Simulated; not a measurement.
# How the atoms sit in PI₂

PI₂ (space group P1̄, No. 2); a = 4.344 Å, b = 7.083 Å, c = 7.221 Å, α = 80.9°, β = 75.3° and γ = 80.2°. This is the relaxed structure, by PBEsol.

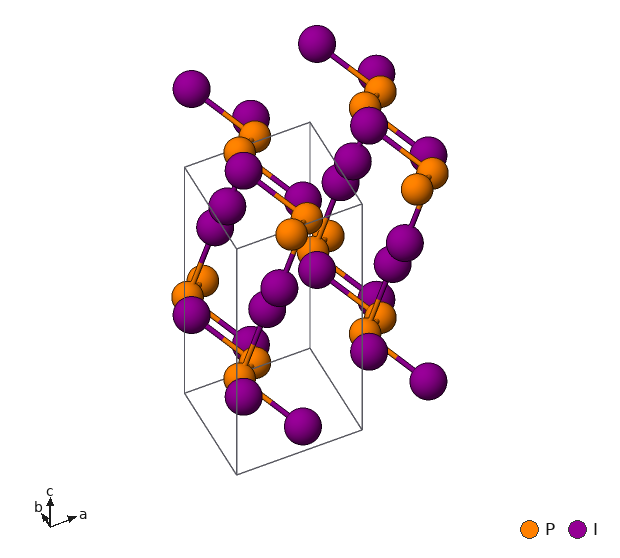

The frame is the conventional cell. Atoms beyond the cell are drawn where they complete the neighbours of those inside.

**How many I or P atoms surround each P, and how far away?** Two I and one P, one at 2.23 Å and two at 2.49 Å.

**And seen from I: to which atoms is it bound?** To one P.

The structure is taken as given: this run doesn't tell whether it is the form that the compound takes at room conditions.

Run time: 5.7 min on 1 thread of Arm Neoverse V1, shared host (cell relaxation, PBEsol, PI2, 6 atoms, k-mesh 6×4×4, cutoff 420 eV).
